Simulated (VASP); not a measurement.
# Single-point calculation of Ti

The run: single-point calculation of Ti (Fm-3m, 1 atom in the cell). Method and program: Kohn-Sham DFT of a periodic cell, PBE, VASP PAW PBE potentials, recommended, no spin polarisation (VASP 6.6.1).

The structure derives from an entry of the Crystallography Open Database.

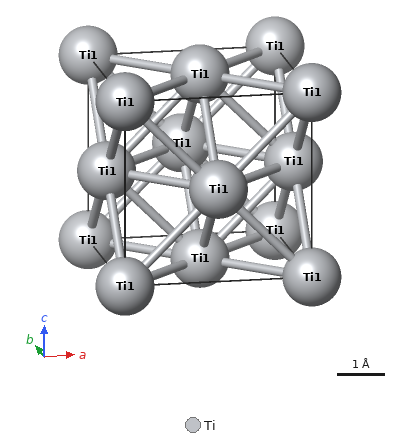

The structure (ball-and-stick view of the cell 4 times as large as that of the calculation, set on its symmetry axes, seen slightly off an axis; atoms are numbered from 1 in the order of the input). An atom can appear more than once, as a periodic image. Near neighbours in the periodic cell (some may lie outside the picture): Ti has 12 Ti at 2.91 Å.

### INCAR
```
SYSTEM = Ti
PREC = Accurate
ENCUT = 520
EDIFF = 1E-7
ISMEAR = 0
SIGMA = 0.1
LREAL = .False.
LASPH = .True.
NELM = 100
ALGO = Normal
ISIF = 2
LWAVE = .False.
LCHARG = .True.
GGA = PE
LELF = .True.
LVHAR = .True.
NBANDS = 12
```

### KPOINTS
```
Automatic mesh
0
Gamma
  18 18 18
  0 0 0
```

### POSCAR
```
Ti
1.0
    0.0000000000      2.0560175230      2.0560175230
    2.0560175230      0.0000000000      2.0560175230
    2.0560175230      2.0560175230      0.0000000000
Ti
1
Direct
    0.0000000000      0.0000000000      0.0000000000
```

Run on 1 thread of Intel Xeon (Sapphire Rapids), 360 GiB of memory available, shared host.

Run as:
```bash
cat potpaw_PBE.64/Ti_sv/POTCAR > POTCAR
mpirun -np 1 vasp_std > vasp.out
```

### OSZICAR
```
N       E                     dE             d eps       ncg     rms          rms(c)
DAV:   1     0.850468455394E+02    0.85047E+02   -0.65366E+03  4688   0.120E+03
DAV:   2    -0.442185321339E+01   -0.89469E+02   -0.87049E+02  4768   0.293E+02
DAV:   3    -0.871746853353E+01   -0.42956E+01   -0.42487E+01  6676   0.650E+01
DAV:   4    -0.880182691608E+01   -0.84358E-01   -0.84287E-01  5276   0.799E+00
DAV:   5    -0.880371929589E+01   -0.18924E-02   -0.18923E-02  5660   0.106E+00    0.831E+00
DAV:   6    -0.778777688706E+01    0.10159E+01   -0.20777E+00  5072   0.215E+01    0.218E+00
DAV:   7    -0.777259091695E+01    0.15186E-01   -0.99803E-02  5740   0.373E+00    0.128E+00
DAV:   8    -0.778185841865E+01   -0.92675E-02   -0.38082E-02  4872   0.255E+00    0.191E-01
DAV:   9    -0.778207278735E+01   -0.21437E-03   -0.48251E-03  6012   0.827E-01    0.876E-02
DAV:  10    -0.778209726125E+01   -0.24474E-04   -0.25100E-04  4960   0.193E-01    0.253E-02
DAV:  11    -0.778207373316E+01    0.23528E-04   -0.21961E-05  5572   0.577E-02    0.107E-02
DAV:  12    -0.778207277902E+01    0.95414E-06   -0.20916E-06  5180   0.197E-02    0.258E-03
DAV:  13    -0.778207322453E+01   -0.44551E-06   -0.49978E-07  5636   0.671E-03    0.159E-03
DAV:  14    -0.778207316785E+01    0.56680E-07   -0.38871E-08  2972   0.241E-03
   1 F= -.77820732E+01 E0= -.77776587E+01  d E =-.882896E-02
```

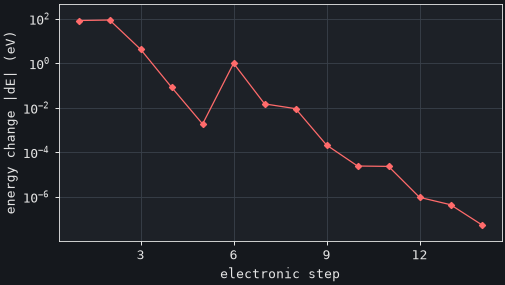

Convergence of the self-consistent field: energy change |dE| against the electronic step. It takes 14 electronic steps. The density is held fixed in the first few steps, and dE rises again when its update begins.

### Parts of OUTCAR
```
SYSTEM = Ti
   PREC = Accurate
   ENCUT = 520
   EDIFF = 1E-7
   ISMEAR = 0
   LREAL = .False.
   LASPH = .True.
   NELM = 100
   ISIF = 2
   GGA = PE

 ion  position               nearest neighbor table
   1  0.000  0.000  0.000-

  LATTYP: Found a face centered cubic cell.
 ALAT       =     4.1120350460

  Lattice vectors:

 A1 = (   0.0000000000,   2.0560175230,   2.0560175230)
 A2 = (   2.0560175230,   0.0000000000,   2.0560175230)
 A3 = (   2.0560175230,   2.0560175230,   0.0000000000)

Analysis of symmetry for initial positions (statically):
=====================================================================
 Subroutine PRICEL returns:
 Original cell was already a primitive cell.

 Routine SETGRP: Setting up the symmetry group for a
 face centered cubic supercell.

 Subroutine GETGRP returns: Found 48 space group operations
 (whereof 48 operations were pure point group operations)
 out of a pool of 48 trial point group operations.

The static configuration has the point symmetry O_h .

Analysis of symmetry for dynamics (positions and initial velocities):
=====================================================================
 Subroutine PRICEL returns:
 Original cell was already a primitive cell.

 Routine SETGRP: Setting up the symmetry group for a
 face centered cubic supercell.

 Subroutine GETGRP returns: Found 48 space group operations
 (whereof 48 operations were pure point group operations)
 out of a pool of 48 trial point group operations.

The dynamic configuration has the point symmetry O_h .

 Subroutine INISYM returns: Found 48 space group operations
 (whereof 48 operations are pure point group operations),
 and found     1 'primitive' translations

----------------------------------------------------------------------------------------

                                     Primitive cell

  volume of cell :      17.3824

  direct lattice vectors                    reciprocal lattice vectors
     0.000000000  2.056017523  2.056017523    -0.243188589  0.243188589  0.243188589
     2.056017523  0.000000000  2.056017523     0.243188589 -0.243188589  0.243188589
     2.056017523  2.056017523  0.000000000     0.243188589  0.243188589 -0.243188589

  length of vectors
     2.907647866  2.907647866  2.907647866     0.421214992  0.421214992  0.421214992

  position of ions in fractional coordinates (direct lattice)
     0.000000000  0.000000000  0.000000000

  ion indices of the primitive-cell ions
   primitive index   ion index
                 1           1

----------------------------------------------------------------------------------------

 KPOINTS: Automatic mesh

Automatic generation of k-mesh.
 Grid dimensions read from file:
 generate k-points for:   18   18   18

 Generating k-lattice:

  Cartesian coordinates                     Fractional coordinates (reciprocal lattice)
    -0.013510477  0.013510477  0.013510477     0.055555556  0.000000000  0.000000000
     0.013510477 -0.013510477  0.013510477     0.000000000  0.055555556  0.000000000
     0.013510477  0.013510477 -0.013510477     0.000000000  0.000000000  0.055555556

  Length of vectors
     0.023400833  0.023400833  0.023400833

  Shift w.r.t. Gamma in fractional coordinates (k-lattice)
     0.000000000  0.000000000  0.000000000

 Subroutine IBZKPT returns following result:
 ===========================================

 Found    195 irreducible k-points:

 Following reciprocal coordinates:
            Coordinates               Weight
  0.000000  0.000000  0.000000      1.000000
  0.055556  0.000000  0.000000      8.000000
  0.111111  0.000000  0.000000      8.000000
  0.166667  0.000000  0.000000      8.000000
  0.222222  0.000000  0.000000      8.000000
  0.277778  0.000000  0.000000      8.000000
  0.333333  0.000000  0.000000      8.000000
  0.388889  0.000000  0.000000      8.000000
  0.444444  0.000000  0.000000      8.000000
  0.500000  0.000000  0.000000      4.000000
  0.055556  0.055556  0.000000      6.000000
  0.111111  0.055556  0.000000     24.000000
  0.166667  0.055556  0.000000     24.000000
  0.222222  0.055556  0.000000     24.000000
  0.277778  0.055556  0.000000     24.000000
  0.333333  0.055556  0.000000     24.000000
  0.388889  0.055556  0.000000     24.000000
  0.444444  0.055556  0.000000     24.000000
  0.500000  0.055556  0.000000     24.000000
 -0.444444  0.055556  0.000000     24.000000
 -0.388889  0.055556  0.000000     24.000000
 -0.333333  0.055556  0.000000     24.000000
 -0.277778  0.055556  0.000000     24.000000
 -0.222222  0.055556  0.000000     24.000000
 [... further k-points ...]
   k-points           NKPTS =    195   k-points in BZ     NKDIM =    195   number of bands    NBANDS=     12
   number of dos      NEDOS =    301   number of ions     NIONS =      1
   total plane-waves  NPLWV =  13824
   dimension x,y,z NGX =    24 NGY =   24 NGZ =   24
   dimension x,y,z NGXF=    48 NGYF=   48 NGZF=   48
   ions per type =               1
   NGX,Y,Z   is equivalent  to a cutoff of  13.72, 13.72, 13.72 a.u.
   NGXF,Y,Z  is equivalent  to a cutoff of  27.44, 27.44, 27.44 a.u.
 SYSTEM =  Ti
   PREC   = accura    normal or accurate (medium, high low for compatibility)
   ISTART =      0    job   : 0-new  1-cont  2-samecut
   ICHARG =      2    charge: 1-file 2-atom 10-const
   ISPIN  =      1    spin polarized calculation?
   LNONCOLLINEAR =      F non collinear calculations
   LSORBIT =      F    spin-orbit coupling
   LASPH  =      T    aspherical Exc in radial PAW
   ENCUT  =  520.0 eV  38.22 Ry    6.18 a.u.   5.41  5.41  5.41*2*pi/ulx,y,z
   NELM   =    100;   NELMIN=  2; NELMDL= -5     # of ELM steps
   EDIFF  = 0.1E-06   stopping-criterion for ELM
   LREAL  =      F    real-space projection
   EDIFFG = 0.1E-05   stopping-criterion for IOM
   NSW    =      0    number of steps for IOM
   IBRION =     -1    ionic relax: 0-MD 1-quasi-New 2-CG
   NFREE  =      0    steps in history (QN), initial steepest desc. (CG)
   ISIF   =      2    stress and relaxation
   ISYM   =      2    0-nonsym 1-usesym 2-fastsym
   POTIM  = 0.5000    time-step for ionic-motion
   TEBEG  =    0.0;   TEEND  =   0.0 temperature during run
   PSTRESS=    0.0 pullay stress
   NELECT =      12.0000    total number of electrons
   NUPDOWN=      -1.0000    fix difference up-down
   EMIN   =  10.00;   EMAX   =-10.00  energy-range for DOS
   EFERMI =   0.00;   METHOD = LEGACY
   ISMEAR =     0;   SIGMA  =   0.10  broadening in eV -4-tet -1-fermi 0-gaus
   EFERMI_NEDOS =   21; number of points for ismear=-14 and -15
   IALGO  =     38    algorithm
   IMIX   =      4    mixing-type and parameters
     AMIX     =   0.40;   BMIX     =  1.00
     AMIX_MAG =   1.60;   BMIX_MAG =  1.00
  volume/ion in A,a.u.               =      17.38       117.30
  Fermi-wavevector in a.u.,A,eV,Ry     =   1.446878  2.734202 28.483178  2.093455
  Thomas-Fermi vector in A             =   2.564896
   LORBIT       =      0    0 simple, 1 ext, 2 COOP (PROOUT), +10 PAW based schemes
   GGA     = PE    functional components
   LHFCALC =     F    Hartree Fock is set to
   AEXX    =    0.0000 exact exchange contribution
   IVDW    =     0    specifies the selected vdW correction
   LEPSILON=     F    determine dielectric tensor
   LRPA    =     F    only Hartree local field effects (RPA)
 non-spin polarized calculation
 Gauss-broadening in eV      SIGMA  =   0.10
  energy-cutoff  :      520.00
  volume of cell :       17.38
 maximum number of plane-waves:       489
 NGX is ok and might be reduce to    24
   NGX = 11   NGY = 11   NGZ = 11

 number of electron      12.0000002 magnetization

 Free energy of the ion-electron system (eV)
  ---------------------------------------------------
  ext. energy  EPLUGINS =         0.00000000
  ---------------------------------------------------
  free energy    TOTEN  =        -7.78207317 eV

  energy without entropy =       -7.77324421  energy(sigma->0) =       -7.77765869

 E-fermi :   8.2121     XC(G=0): -11.4949     alpha+bet :-16.1607

 val. band max:        8.2075661701   @ k =  -0.3889   0.3889   0.1667
 cond. band min:       8.2215933780   @ k =   0.2778   0.0000   0.0000
 fundamental gap:      0.0140272079
 Fermi energy:         8.2120955868

 k-point     1 :       0.0000    0.0000    0.0000
  band No.  band energies     occupation
      1     -48.5004      2.00000
      2     -24.3607      2.00000
      3     -24.3607      2.00000
      4     -24.3607      2.00000
      5       2.1172      2.00000
      6       9.0858      0.00000
      7       9.0858      0.00000
      8       9.0858      0.00000
      9      10.7148      0.00000
     10      10.7148      0.00000
     11      23.4534      0.00000
     12      27.9251      0.00000

 k-point     2 :       0.0556    0.0000    0.0000
  band No.  band energies     occupation
      1     -48.4968      2.00000
      2     -24.3815      2.00000
      3     -24.3633      2.00000
      4     -24.3633      2.00000
      5       2.2173      2.00000
      6       9.0237      0.00000
      7       9.1222      0.00000
      8       9.1222      0.00000
      9      10.6910      0.00000
     10      10.6910      0.00000
     11      23.5354      0.00000
     12      27.0923      0.00000

 k-point     3 :       0.1111    0.0000    0.0000
  band No.  band energies     occupation
      1     -48.4863      2.00000
      2     -24.4411      2.00000
      3     -24.3708      2.00000
      4     -24.3708      2.00000
      5       2.5107      2.00000
      6       8.8542      0.00000
      7       9.2169      0.00000
      8       9.2169      0.00000
      9      10.6377      0.00000
     10      10.6377      0.00000
     11      23.6746      0.00000
     12      25.6212      0.00000

 k-point     4 :       0.1667    0.0000    0.0000
  band No.  band energies     occupation
      1     -48.4703      2.00000
      2     -24.5317      2.00000
      3     -24.3823      2.00000
      4     -24.3823      2.00000
      5       2.9766      2.00000
      6       8.6216      0.00000
      7       9.3216      0.00000
      8       9.3216      0.00000
      9      10.6110      0.00000
     10      10.6110      0.00000
     11      23.2530      0.00000
     12      24.6055      0.00000

 k-point     5 :       0.2222    0.0000    0.0000
  band No.  band energies     occupation
      1     -48.4506      2.00000
      2     -24.6416      2.00000
      3     -24.3963      2.00000
      4     -24.3963      2.00000
      5       3.5751      2.00000
      6       8.3867      0.01352
      7       9.3609      0.00000
      8       9.3609      0.00000
      9      10.6923      0.00000
     10      10.6923      0.00000
     11      21.8802      0.00000
     12      24.3447      0.00000

 [... the levels of 18 k-points are left out ...]

 k-point    24 :      -0.2222    0.0556    0.0000
  band No.  band energies     occupation
      1     -48.4411      2.00000
      2     -24.6822      2.00000
      3     -24.4229      2.00000
      4     -24.3943      2.00000
      5       3.8714      2.00000
      6       8.2746      0.37651
      7       9.3166      0.00000
      8       9.4161      0.00000
      9      10.5193      0.00000
     10      10.9975      0.00000
     11      21.4234      0.00000
     12      24.1376      0.00000

 [... further k-points ...]

------------------------ aborting loop because EDIFF is reached ----------------------------------------

  FORCE on cell =-STRESS in cart. coord.  units (eV):
  Direction    XX          YY          ZZ          XY          YZ          ZX
  --------------------------------------------------------------------------------------
  -------------------------------------------------------------------------------------
  Total       -0.0289081     -0.0289081     -0.0289081      0.0000000      0.0000000      0.0000000
  in kB       -2.6645244     -2.6645244     -2.6645244      0.0000000      0.0000000      0.0000000
  external PRESSURE =      -2.6645244 kB  Pullay stress =       0.0000000 kB

 VOLUME and BASIS-vectors are now :
 -----------------------------------------------------------------------------
  energy-cutoff  :      520.00
  volume of cell :       17.38
      direct lattice vectors                 reciprocal lattice vectors
     0.000000000  2.056017523  2.056017523    -0.243188589  0.243188589  0.243188589
     2.056017523  0.000000000  2.056017523     0.243188589 -0.243188589  0.243188589
     2.056017523  2.056017523  0.000000000     0.243188589  0.243188589 -0.243188589

 POSITION                                       TOTAL-FORCE (eV/Angst)
 -----------------------------------------------------------------------------------
      0.00000      0.00000      0.00000         0.000000     -0.000000      0.000000
 -----------------------------------------------------------------------------------
    total drift:                               -0.000000      0.000000     -0.000000

  FREE ENERGIE OF THE ION-ELECTRON SYSTEM (eV)
  ---------------------------------------------------
  free  energy   TOTEN  =        -7.7820731678 eV

  energy  without entropy=       -7.7732442125  energy(sigma->0) =       -7.77765869
```

### CONTCAR
```
Ti
   1.00000000000000
     0.0000000000000000    2.0560175230000000    2.0560175230000000
     2.0560175230000000    0.0000000000000000    2.0560175230000000
     2.0560175230000000    2.0560175230000000    0.0000000000000000
  Ti
     1
Direct
     0.0000000000000000    0.0000000000000000    0.0000000000000000

  0.00000000E+00  0.00000000E+00  0.00000000E+00
```

### Results in brief

- outcome: converged
- space group (tolerance 0.01 Å): Fm-3m (225)
- electrons treated: 12
- free energy: −7.7821 eV
- gap on the k-point mesh: none (metallic)
- pressure: −0.27 GPa
- largest force (length of the vector): under 0.001 eV/Å
- wall time: 24 s
- peak memory: 0.16 GiB
